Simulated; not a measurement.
# V_Al (0) in a 96-atom cell of AlN (P6_3mc)

How does the lattice of AlN (P6_3mc) respond to V_Al at charge 0, and which states lie at the filling edge? The model is a cell of 96 host atoms with 1 Al taken out.

Program: an electronic-structure code. Level of theory: plane-wave PAW DFT, PBE; relaxation and single points of a defect supercell. Results are calculated unless marked as measured.

**1. Set-up**

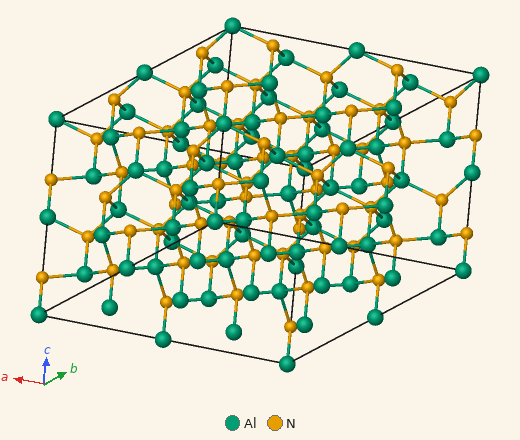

The starting structure, seen from a free direction (aluminium teal, nitrogen orange). Some periodic images of atoms are drawn too.

The cell holds 95 atoms: 47 Al and 48 N. Cell: a = 10.844 Å, b = 10.844 Å, c = 10.036 Å, α = 90.0°, β = 90.0°, γ = 120.0°. It derives from AlN (space group P6_3mc). Nearest the centre at fractional (0.667, 0.667, 0.500): N81 at 1.90 Å, N82 at 1.90 Å, N83 at 1.90 Å, N91 at 1.91 Å, Al73 at 3.09 Å, Al74 at 3.09 Å, Al75 at 3.09 Å, Al84 at 3.09 Å.

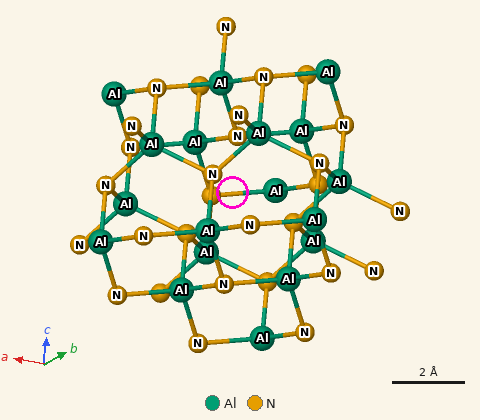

The atoms within 5 Å of the centre. A ring marks the centre wherever it is empty.

The host's dielectric constants go in as inputs: (4.48, 4.48, 4.70) for the electrons alone, (8.29, 8.29, 9.84) with the ions, from a response run on this crystal (DFPT, PBE) at that run's own cell.

The cell's shortest repeat is 10.0 Å.

Spin is on, and the cell's moment is fixed at 3 μB.

**2. Relaxing the atoms, PBE**

Each atom starts 0.05 Å or so off its site in a random direction: a symmetric start keeps its symmetry, and would miss off-centre moves and Jahn–Teller distortions. Forces are taken at the zone centre alone. The moment is locked at 3 μB to get this spin state; other moments, where tried, are runs of their own.

q0_M3.relax_smeared/input.yaml

```yaml
crystal:
  lattice:
    - [9.39088498, 5.42182997, 0.0]
    - [-9.39088498, 5.42182997, 0.0]
    - [0.0, 0.0, 10.03558267]
  atoms:
    - { symbol: Al, position: [0.0, 0.16666667, 0.25010949] }
    - { symbol: Al, position: [0.16666667, 0.0, 0.25010949] }
    - { symbol: Al, position: [0.33333333, 0.33333333, 0.25010949] }
    - { symbol: Al, position: [0.0, 0.33333333, 0.50010948] }
    - { symbol: Al, position: [0.16666667, 0.16666667, 0.50010948] }
    - { symbol: Al, position: [0.33333333, 0.0, 0.50010948] }
    - { symbol: "N", position: [0.0, 0.33333333, 0.19088552] }
    - { symbol: "N", position: [0.16666667, 0.16666667, 0.19088552] }
    - { symbol: "N", position: [0.33333333, 0.0, 0.19088552] }
    - { symbol: "N", position: [0.0, 0.16666667, 0.44088552] }
    - { symbol: "N", position: [0.16666667, 0.0, 0.44088552] }
    - { symbol: "N", position: [0.33333333, 0.33333333, 0.44088552] }
    - { symbol: Al, position: [0.0, 0.16666667, 0.75010949] }
    - { symbol: Al, position: [0.16666667, 0.0, 0.75010949] }
    - { symbol: Al, position: [0.33333333, 0.33333333, 0.75010949] }
    - { symbol: Al, position: [0.0, 0.33333333, 1.00010948] }
    - { symbol: Al, position: [0.16666667, 0.16666667, 1.00010948] }
    - { symbol: Al, position: [0.33333333, 0.0, 1.00010948] }
    - { symbol: "N", position: [0.0, 0.33333333, 0.69088552] }
    - { symbol: "N", position: [0.16666667, 0.16666667, 0.69088552] }
    - { symbol: "N", position: [0.33333333, 0.0, 0.69088552] }
    - { symbol: "N", position: [0.0, 0.16666667, 0.94088552] }
    - { symbol: "N", position: [0.16666667, 0.0, 0.94088552] }
    - { symbol: "N", position: [0.33333333, 0.33333333, 0.94088552] }
    - { symbol: Al, position: [0.0, 0.66666667, 0.25010949] }
    - { symbol: Al, position: [0.16666667, 0.5, 0.25010949] }
    - { symbol: Al, position: [0.33333333, 0.83333333, 0.25010949] }
    - { symbol: Al, position: [0.0, 0.83333333, 0.50010948] }
    - { symbol: Al, position: [0.16666667, 0.66666667, 0.50010948] }
    - { symbol: Al, position: [0.33333333, 0.5, 0.50010948] }
    - { symbol: "N", position: [0.0, 0.83333333, 0.19088552] }
    - { symbol: "N", position: [0.16666667, 0.66666667, 0.19088552] }
    - { symbol: "N", position: [0.33333333, 0.5, 0.19088552] }
    - { symbol: "N", position: [0.0, 0.66666667, 0.44088552] }
    - { symbol: "N", position: [0.16666667, 0.5, 0.44088552] }
    - { symbol: "N", position: [0.33333333, 0.83333333, 0.44088552] }
    - { symbol: Al, position: [0.0, 0.66666667, 0.75010949] }
    - { symbol: Al, position: [0.16666667, 0.5, 0.75010949] }
    - { symbol: Al, position: [0.33333333, 0.83333333, 0.75010949] }
    - { symbol: Al, position: [0.0, 0.83333333, 1.00010948] }
    - { symbol: Al, position: [0.16666667, 0.66666667, 1.00010948] }
    - { symbol: Al, position: [0.33333333, 0.5, 1.00010948] }
    - { symbol: "N", position: [0.0, 0.83333333, 0.69088552] }
    - { symbol: "N", position: [0.16666667, 0.66666667, 0.69088552] }
    - { symbol: "N", position: [0.33333333, 0.5, 0.69088552] }
    - { symbol: "N", position: [0.0, 0.66666667, 0.94088552] }
    - { symbol: "N", position: [0.16666667, 0.5, 0.94088552] }
    - { symbol: "N", position: [0.33333333, 0.83333333, 0.94088552] }
    - { symbol: Al, position: [0.5, 0.16666667, 0.25010949] }
    - { symbol: Al, position: [0.66666667, 0.0, 0.25010949] }
    - { symbol: Al, position: [0.83333333, 0.33333333, 0.25010949] }
    - { symbol: Al, position: [0.5, 0.33333333, 0.50010948] }
    - { symbol: Al, position: [0.66666667, 0.16666667, 0.50010948] }
    - { symbol: Al, position: [0.83333333, 0.0, 0.50010948] }
    - { symbol: "N", position: [0.5, 0.33333333, 0.19088552] }
    - { symbol: "N", position: [0.66666667, 0.16666667, 0.19088552] }
    - { symbol: "N", position: [0.83333333, 0.0, 0.19088552] }
    - { symbol: "N", position: [0.5, 0.16666667, 0.44088552] }
    - { symbol: "N", position: [0.66666667, 0.0, 0.44088552] }
    - { symbol: "N", position: [0.83333333, 0.33333333, 0.44088552] }
    - { symbol: Al, position: [0.5, 0.16666667, 0.75010949] }
    - { symbol: Al, position: [0.66666667, 0.0, 0.75010949] }
    - { symbol: Al, position: [0.83333333, 0.33333333, 0.75010949] }
    - { symbol: Al, position: [0.5, 0.33333333, 1.00010948] }
    - { symbol: Al, position: [0.66666667, 0.16666667, 1.00010948] }
    - { symbol: Al, position: [0.83333333, 0.0, 1.00010948] }
    - { symbol: "N", position: [0.5, 0.33333333, 0.69088552] }
    - { symbol: "N", position: [0.66666667, 0.16666667, 0.69088552] }
    - { symbol: "N", position: [0.83333333, 0.0, 0.69088552] }
    - { symbol: "N", position: [0.5, 0.16666667, 0.94088552] }
    - { symbol: "N", position: [0.66666667, 0.0, 0.94088552] }
    - { symbol: "N", position: [0.83333333, 0.33333333, 0.94088552] }
    - { symbol: Al, position: [0.5, 0.66666667, 0.25010949] }
    - { symbol: Al, position: [0.66666667, 0.5, 0.25010949] }
    - { symbol: Al, position: [0.83333333, 0.83333333, 0.25010949] }
    - { symbol: Al, position: [0.5, 0.83333333, 0.50010948] }
    - { symbol: Al, position: [0.83333333, 0.5, 0.50010948] }
    - { symbol: "N", position: [0.5, 0.83333333, 0.19088552] }
    - { symbol: "N", position: [0.66666667, 0.66666667, 0.19088552] }
    - { symbol: "N", position: [0.83333333, 0.5, 0.19088552] }
    - { symbol: "N", position: [0.5, 0.66666667, 0.44088552] }
    - { symbol: "N", position: [0.66666667, 0.5, 0.44088552] }
    - { symbol: "N", position: [0.83333333, 0.83333333, 0.44088552] }
    - { symbol: Al, position: [0.5, 0.66666667, 0.75010949] }
    - { symbol: Al, position: [0.66666667, 0.5, 0.75010949] }
    - { symbol: Al, position: [0.83333333, 0.83333333, 0.75010949] }
    - { symbol: Al, position: [0.5, 0.83333333, 1.00010948] }
    - { symbol: Al, position: [0.66666667, 0.66666667, 1.00010948] }
    - { symbol: Al, position: [0.83333333, 0.5, 1.00010948] }
    - { symbol: "N", position: [0.5, 0.83333333, 0.69088552] }
    - { symbol: "N", position: [0.66666667, 0.66666667, 0.69088552] }
    - { symbol: "N", position: [0.83333333, 0.5, 0.69088552] }
    - { symbol: "N", position: [0.5, 0.66666667, 0.94088552] }
    - { symbol: "N", position: [0.66666667, 0.5, 0.94088552] }
    - { symbol: "N", position: [0.83333333, 0.83333333, 0.94088552] }
  host:
    repeats: [2, 2, 2]
    atoms:
      - { symbol: Al, position: [0.0, 0.33333333, 0.50021897] }
      - { symbol: Al, position: [0.33333333, 0.0, 0.50021897] }
      # ... 10 more atoms of the perfect host
basis:
  ecutwfc: 420
  xc_grid: 2
hamiltonian:
  xc: pbe
kpoints:
  mp_grid: { grid: [1, 1, 1] }
magnetization:
  spin_polarized: true
  initial_magnetization: 3
  spin_locking: { lock_magnetization: hard }
scf:
  occupations: { method: fermi_dirac, width: 0.01 }
  max_iter: 80
output:
  forces: true
  charged_corrections:
    epsilon: [4.48, 4.48, 4.7]
    static_epsilon: [8.29, 8.29, 9.84]
    defect_position: [0.666667, 0.666667, 0.500109]
relax:
  f_tol: 0.01
  max_steps: 80
  random_displacement: { amplitude: 0.05, seed: 7796 }
checkpoint:
  write: "../q0_M3.relax_smeared.run"
  compress: false
  write_wavefunctions: true
  write_every: 100000
```

The run is started by

```bash
> dft run input.yaml --threads 4 --pin off --max-ram 9420MiB --backend cpu --events-out ev --progress --plain --runs-dir out
```

Numbers of over 12 decimals in the logs are rounded to 6 here.

The log of the run:

```text
[... repeated set-up lines and file paths are left out, and long positions are rounded to six places ...]
Engine: dft, aarch64-unknown-linux-gnu
Pseudopotentials: kind: paw
Pseudopotential: Al, paw, valence charge 3, recommended cutoff 420 eV (normal), Al.paw
Pseudopotential: N, paw, valence charge 5, recommended cutoff 420 eV (normal), N.paw
Functional definition: PBE
  parameter kappa = 0.804
  parameter beta = 0.066725
  exchange = pbe_x(kappa = kappa, mu = beta*pi^2/3)
  correlation = pbe_c(beta = beta)
Crystal: 95 atoms, lattice volume = 1021.939 Å³
Basis set: ecut = 420 eV, 20001 PW (Γ), exchange–correlation on 150×150×144 points (8 copies of the dense FFT grid, shifted against one another)
Bands: 287, of which v1, the nominal top of the filled ones, is band 191 counted from 1 (190 counted from 0)
Symmetry: 1 space group operations
k-points: 1
Non-local potential: Al, projectors of the file, l = 0: 2, l = 1: 2, l = 2: 1
Non-local potential: N, projectors of the file, l = 0: 2, l = 1: 2, l = 2: 1
PAW form: soft (Blöchl's): semilocal exchange-correlation on the pseudo side does not see the compensation charge
PAW one-centre angular grid: Al, 110 points (default); XC on 64 Gauss nodes
PAW one-centre angular grid: N, 110 points (default); XC on 64 Gauss nodes
Initial density: superposition of atomic densities (chi_scale 0.1, normalization cell, long waves kept (reshape's long-wave potential 0.17 eV rms))
Starting moments: Σ|m| = 3 μB on 95 of 95 sites
Initial wavefunctions: pseudopotential atomic-orbital guess
Functional: x = pbe(κ = 0.804, μ = 0.219515), c = pbe(β = 0.066725)
SCF iter   1: F=—  HF=-43879.348279 eV  |F-HF|=—  |Δ(HF+E_count)|=         —  Δρ=6.97e-2 (↑6.80e-2 ↓6.97e-2)  dr2=2.29e2  dr2_m=1.54e0  M=3.000 μB ∫|m|=3.049 μB  β_m=0.30  ethr=3.10e-3  ⟨swp⟩=6.0  Hψ=2270  notcnv=0  defer=108
preconditioner: auto → Resta (q_TF=auto, 2.315 Å⁻¹)  ε∞=3.7  [insulator: Δε(μ)=0.974 eV  Ē_g=13.892 eV  σ=0.010 eV  W_gap=1.00  n_scr=210 (ndim 8)  ℏωp=22.7 eV  f_vac=0.000  D(μ)=0.00/eV (n_scr^D=0)  ε∞_Penn≈3.7]
spin=Collinear: Resta preconditioning applied to the charge; magnetization (m = ρ↑ − ρ↓) channel mixes plain (no charge-response kernel on spin).
SCF iter   2: F=—  HF=-43827.695941 eV  |F-HF|=—  |Δ(HF+E_count)|=    5.17e1  Δρ=3.39e-2 (↑3.28e-2 ↓3.39e-2)  dr2=5.29e1  dr2_m=7.21e-1  M=3.000 μB ∫|m|=3.035 μB  β_m=0.43  ethr=3.10e-3  ⟨swp⟩=2.0  Hψ=1056  notcnv=0  defer=180
SCF iter   3: F=—  HF=-43814.540741 eV  |F-HF|=—  |Δ(HF+E_count)|=    1.32e1  Δρ=1.44e-2 (↑1.40e-2 ↓1.44e-2)  dr2=4.43e0  dr2_m=1.21e-1  M=3.000 μB ∫|m|=3.104 μB  β_m=0.69  ethr=3.10e-3  ⟨swp⟩=2.0  Hψ=908  notcnv=0  defer=180
SCF iter   4: F=—  HF=-43814.312507 eV  |F-HF|=—  |Δ(HF+E_count)|=   2.28e-1  Δρ=3.34e-3 (↑2.54e-3 ↓3.34e-3)  dr2=3.95e-1  dr2_m=7.95e-3  M=3.000 μB ∫|m|=3.211 μB  β_m=0.59  ethr=1.16e-3  ⟨swp⟩=2.0  Hψ=686  notcnv=0  defer=180
SCF iter   5: F=—  HF=-43814.276459 eV  |F-HF|=—  |Δ(HF+E_count)|=   3.60e-2  Δρ=1.00e-3 (↑9.19e-4 ↓1.00e-3)  dr2=3.39e-2  dr2_m=6.08e-4  M=3.000 μB ∫|m|=3.222 μB  β_m=0.66  ethr=1.04e-4  ⟨swp⟩=2.5  Hψ=722  notcnv=0  defer=180
SCF iter   6: F=—  HF=-43814.292627 eV  |F-HF|=—  |Δ(HF+E_count)|=   1.62e-2  Δρ=4.31e-4 (↑3.58e-4 ↓4.31e-4)  dr2=5.61e-3  dr2_m=9.90e-5  M=3.000 μB ∫|m|=3.231 μB  β_m=0.79  ethr=8.91e-6  ⟨swp⟩=2.0  Hψ=710  notcnv=0  defer=180
SCF iter   7: F=—  HF=-43814.296961 eV  |F-HF|=—  |Δ(HF+E_count)|=   4.33e-3  Δρ=3.91e-4 (↑2.52e-4 ↓3.91e-4)  dr2=5.26e-3  dr2_m=1.10e-4  M=3.000 μB ∫|m|=3.233 μB  β_m=0.64  ethr=1.47e-6  ⟨swp⟩=2.0  Hψ=739  notcnv=0  defer=180
SCF iter   8: F=—  HF=-43814.296469 eV  |F-HF|=—  |Δ(HF+E_count)|=   4.92e-4  Δρ=6.65e-5 (↑5.36e-5 ↓6.65e-5)  dr2=1.60e-4  dr2_m=3.53e-6  M=3.000 μB ∫|m|=3.234 μB  β_m=0.69  ethr=1.38e-6  ⟨swp⟩=2.0  Hψ=711  notcnv=0  defer=180
SCF iter   9: F=—  HF=-43814.297583 eV  |F-HF|=—  |Δ(HF+E_count)|=   1.11e-3  Δρ=3.57e-5 (↑3.29e-5 ↓3.57e-5)  dr2=4.95e-5  dr2_m=7.60e-7  M=3.000 μB ∫|m|=3.234 μB  β_m=0.66  ethr=4.20e-8  ⟨swp⟩=2.0  Hψ=888  notcnv=0  defer=180
SCF iter  10: F=-43814.297584 eV  HF=-43814.297584 eV  |F-HF|=1.95e-8  |Δ(HF+E_count)|=   1.64e-6  Δρ=7.79e-6 (↑6.63e-6 ↓7.79e-6)  dr2=1.57e-6  dr2_m=6.61e-8  M=3.000 μB ∫|m|=3.234 μB  ethr=6.56e-10  ⟨swp⟩=2.5  Hψ=1689  notcnv=0
SCF 1 converged in 10 iterations: F = -43814.297584 eV  dr2 = 1.57e-6
  greatest PAW one-centre occupation: 0.811 electrons in one spin orbital (limit 2), on the N atom at site 90 (counted from 0), in its partial waves of l = 0
relax step   1: F+E_penalty+E_count = -43814.29758428 eV  Δ(F+E_penalty+E_count) = +0.000e0 eV  max|allowed force component| = 1.981e0 eV/Å  Δτ_max = 0.0000 Å  (10 SCF iters, dr2 threshold 2.50e-6 eV, accepted)
[... the SCF cycles and remarks between the steps are left out from here to the last step ...]
relax step   2: F+E_penalty+E_count = -43816.37994067 eV  Δ(F+E_penalty+E_count) = -2.082e0 eV  max|allowed force component| = 1.031e0 eV/Å  Δτ_max = 0.1620 Å  (7 SCF iters, dr2 threshold 1.00e-4 eV, accepted)
relax step   3: F+E_penalty+E_count = -43817.19630556 eV  Δ(F+E_penalty+E_count) = -8.164e-1 eV  max|allowed force component| = 1.080e-1 eV/Å  Δτ_max = 0.0637 Å  (7 SCF iters, dr2 threshold 6.64e-5 eV, accepted)
relax step   4: F+E_penalty+E_count = -43817.20130197 eV  Δ(F+E_penalty+E_count) = -4.996e-3 eV  max|allowed force component| = 2.462e-2 eV/Å  Δτ_max = 0.0174 Å  (7 SCF iters, dr2 threshold 7.29e-7 eV, accepted)
relax step   5: F+E_penalty+E_count = -43817.20166543 eV  Δ(F+E_penalty+E_count) = -3.635e-4 eV  max|allowed force component| = 1.505e-2 eV/Å  Δτ_max = 0.0045 Å  (6 SCF iters, accepted)
SCF iter   1: F=—  HF=-43817.200632 eV  |F-HF|=—  |Δ(HF+E_count)|=         —  Δρ=1.05e-4 (↑4.41e-5 ↓1.05e-4)  dr2=1.07e-4  dr2_m=3.20e-5  M=3.000 μB ∫|m|=3.233 μB  β_m=0.30  ethr=1.56e-7  ⟨swp⟩=4.0  Hψ=1299  notcnv=0  defer=180
SCF iter   2: F=—  HF=-43817.200626 eV  |F-HF|=—  |Δ(HF+E_count)|=   5.72e-6  Δρ=6.36e-5 (↑3.18e-5 ↓6.36e-5)  dr2=2.30e-5  dr2_m=1.45e-5  M=3.000 μB ∫|m|=3.233 μB  β_m=0.44  ethr=2.80e-8  ⟨swp⟩=2.0  Hψ=808  notcnv=0  defer=180
SCF iter   3: F=—  HF=-43817.201699 eV  |F-HF|=—  |Δ(HF+E_count)|=   1.07e-3  Δρ=2.84e-5 (↑1.28e-5 ↓2.84e-5)  dr2=5.75e-6  dr2_m=3.12e-6  M=3.000 μB ∫|m|=3.233 μB  β_m=0.50  ethr=6.05e-9  ⟨swp⟩=2.0  Hψ=759  notcnv=0  defer=180
SCF iter   4: F=—  HF=-43817.201703 eV  |F-HF|=—  |Δ(HF+E_count)|=   4.21e-6  Δρ=6.12e-6 (↑3.80e-6 ↓6.12e-6)  dr2=3.18e-7  dr2_m=1.16e-7  M=3.000 μB ∫|m|=3.233 μB  β_m=0.74  ethr=1.51e-9  ⟨swp⟩=2.0  Hψ=772  notcnv=0  defer=180
SCF iter   5: F=-43817.201703 eV  HF=-43817.201704 eV  |F-HF|=4.58e-8  |Δ(HF+E_count)|=   2.17e-7  Δρ=1.46e-6 (↑1.12e-6 ↓1.46e-6)  dr2=6.53e-8  dr2_m=2.90e-9  M=3.000 μB ∫|m|=3.233 μB  ethr=2.62e-11  ⟨swp⟩=4.0  Hψ=1637  notcnv=0
SCF 6 converged in 5 iterations: F = -43817.201703 eV  dr2 = 6.53e-8
relax step   6: F+E_penalty+E_count = -43817.20170347 eV  Δ(F+E_penalty+E_count) = -3.804e-5 eV  max|allowed force component| = 2.535e-3 eV/Å  Δτ_max = 0.0029 Å  (5 SCF iters, accepted)
NSCF: frozen V_eff on 1 k-points
the band table was solved once a step of the walk had ended and its energy, with any forces and stress, was formed, with the checks that follow a solve (2854 applications of the Hamiltonian). They found nothing against the state; [...]
SCF converged after 5 iterations
Magnetization: 3.0000 μB (192.0000 up, 189.0000 down)
Absolute magnetization: 3.2390 μB (∫|ρ↑−ρ↓|, with the PAW one-centre terms)
Spin contamination: 0.0145 ħ² per cell (⟨S²⟩ above its minimum at these occupations)
Per-site moments (μB) at R_I (Å): [(-1.141343832876619e-5, 0.784041), (-1.1388848366861823e-5, 0.784048), (4.344519830033228e-5, 0.783942), [... 92 left out ...]
Free energy (F): -43817.201703 eV
Harris-Foulkes:  -43817.201704 eV  (|F-HF|=4.58e-8)
Internal energy: -43817.201703 eV  (E = F + TS)
E sigma→0 (E₀):  -43817.201703 eV
Fermi energy:    7.204345 (↑ 8.799274, ↓ 7.203307) eV
--- Per-component energies (eV) ---
  E_band       = 587.855799
  E_kinetic    = 7584.402107
  E_local      = -11044.825558  (includes V_loc(G=0)·N_el)
  E_nonlocal   = 2646.278238
  E_hartree    = 3820.686828
  E_xc         = -4832.682902
  E_vxc        = -5132.308034  (∫ρ·V_xc dr)
  E_paw        = -28094.557515  (= ΣΔE_a)
  E_vpaw       = -1107.065310  (= ΣTr[D̂ρ^β])
  E_aug_tail   = 0.004677  (compensation charges beyond the density's cutoff)
  E_ewald      = -13896.507577
  E_smearing   = -0.000000  (= −TS)
  E_closure    = 0.000000  (closes the sum)
  Σ components = -43817.201703   (vs F -43817.201703, Δ=0.00e0)
--- Forces (eV/Å), atoms counted from 1 ---
  atom   1  Al    -0.00006908    -0.00011833     0.00003746
  atom   2  Al     0.00018591    -0.00036301    -0.00029050
  [... 70 atoms left out ...]
  atom  73  Al    -0.00048057    -0.00034709    -0.00103944
  atom  74  Al     0.00047673    -0.00028738    -0.00131267
  atom  75  Al     0.00032327     0.00048280    -0.00100479
  [... 5 atoms left out ...]
  atom  81  N     -0.00027981    -0.00037727    -0.00026836
  atom  82  N      0.00062868    -0.00014228    -0.00013764
  atom  83  N      0.00028619     0.00052756    -0.00000426
  atom  84  Al     0.00139293     0.00102020     0.00088955
  atom  85  Al    -0.00143917     0.00120581     0.00090372
  atom  86  Al    -0.00020359    -0.00203301     0.00118916
  [... 4 atoms left out ...]
  atom  91  N      0.00030666    -0.00010322    -0.00164977
  [... 4 atoms left out ...]
  max |Σ_I F_I| component: 5.99e-4 eV/Å
--- Band table (eV) ---
  k-point 0 ↑: bands = ["-8.3237", "-7.5065", "-7.4562", "-7.4139", [... 279 left out ...] "16.9380", "17.0946", "17.2478", "17.3624"]
  k-point 0 ↓: bands = ["-8.2869", "-7.4481", "-7.4370", "-7.3848", [... 279 left out ...] "16.9751", "17.1380", "17.2935", "17.4084"]
--- Relaxed structure (6 steps of the walk, 6 accepted, 0 SCFs on fresh bases) ---
  F+E_penalty+E_count = -43817.20170347 eV   max|allowed force component| = 2.535e-3 eV/Å
  atoms:
    - { symbol: Al, position: [-0.000714, 0.166315, 0.249541] }
    - { symbol: Al, position: [0.166146, -0.000545, 0.249542] }
    [... 70 atoms left out ...]
    - { symbol: Al, position: [0.500990, 0.666866, 0.247421] }
    - { symbol: Al, position: [0.666696, 0.501161, 0.247425] }
    - { symbol: Al, position: [0.832403, 0.832573, 0.247419] }
    [... 5 atoms left out ...]
    - { symbol: N, position: [0.481736, 0.666866, 0.434359] }
    - { symbol: N, position: [0.666695, 0.481911, 0.434361] }
    - { symbol: N, position: [0.851656, 0.851826, 0.434357] }
    - { symbol: Al, position: [0.497680, 0.666863, 0.748531] }
    - { symbol: Al, position: [0.666694, 0.497848, 0.748530] }
    - { symbol: Al, position: [0.835712, 0.835879, 0.748530] }
    [... 4 atoms left out ...]
    - { symbol: N, position: [0.666695, 0.666865, 0.711975] }
    [... 4 atoms left out ...]
```

Run time: 84 s. Hardware: 4 threads of Arm Neoverse V1, shared host; peak memory 1.9 GiB.

(Continued in part 2 of 3.)

[Logs are printed without paths, hosts, clocks, repeated set-up lines and the standing remarks that a program may print on its own settings, such as how far it seeks lower states.]

[Hosts, paths, dates, database ids (printed as entryN), source tags and the programs' standing remarks are cut or masked in the printed files.]

[A defect's name tells the site on which it was built; relaxed atoms can leave that site.]

[For some hosts the program warned that the k-mesh of the response run may be too coarse for force constants and the static dielectric constant; such warnings are not shown here.]
